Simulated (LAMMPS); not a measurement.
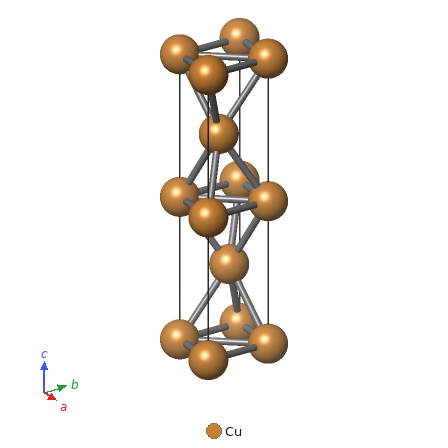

System: Cu, space group P6_3/mmc (No. 194). The picture shows the conventional cell.

Starting cell:
```xyz
4
Lattice="2.5308 0.0000 0.0000 -1.2654 2.1917 0.0000 0.0000 0.0000 8.2618" Properties=species:S:1:pos:R:3 pbc="T T T"
Cu    1.2654    0.7306    6.1964
Cu    0.0000    0.0000    4.1309
Cu    0.0000    1.4611    2.0655
Cu    0.0000    0.0000    0.0000
```

Method: interatomic potential or force field; energies at scaled volumes of the given cell, shape and fractions fixed unless a setting frees them, counted from the fit's minimum, third-order Birch-Murnaghan fit (LAMMPS 22 Jul 2025 update 4).

```csv
setting,value
method,EAM
potentials,Cu_u3.eam
```

Predict the energy against volume. The volume takes the values 10.77, 11.00, 11.23, 11.46, 11.69, 11.91, 12.14 Å³/atom.

A third-order Birch–Murnaghan fit gives V0 = 11.79 Å³/atom, B0 = 139 GPa and B′ = 4.2. The energy is 45.29 meV/atom at volume 10.77 Å³/atom and 4.24 meV/atom at 12.14 Å³/atom; the lowest computed point is at volume 11.69 Å³/atom (0.45 meV/atom).

```tsv
volume (Å³/atom)	energy (meV/atom)
10.77	45.29
11.00	26.34
11.23	12.90
11.46	4.43
11.69	0.45
11.91	0.52
12.14	4.24
```

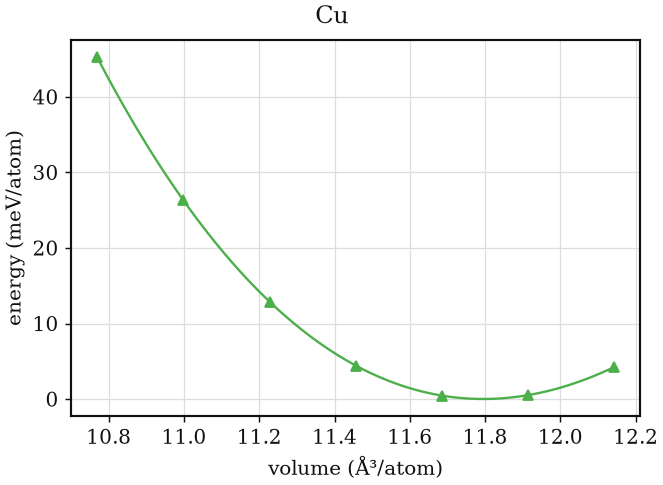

Note: shape and atomic fractions are frozen while scaling, which makes layered, chain and framework solids too stiff.

Cost: the LAMMPS run behind this took 0.78 s of wall time on one thread of Intel Xeon Platinum 8488C (Sapphire Rapids). The command was `lmp -in in.lammps -log none -nocite`. The host was shared with other jobs, which can slow a run.
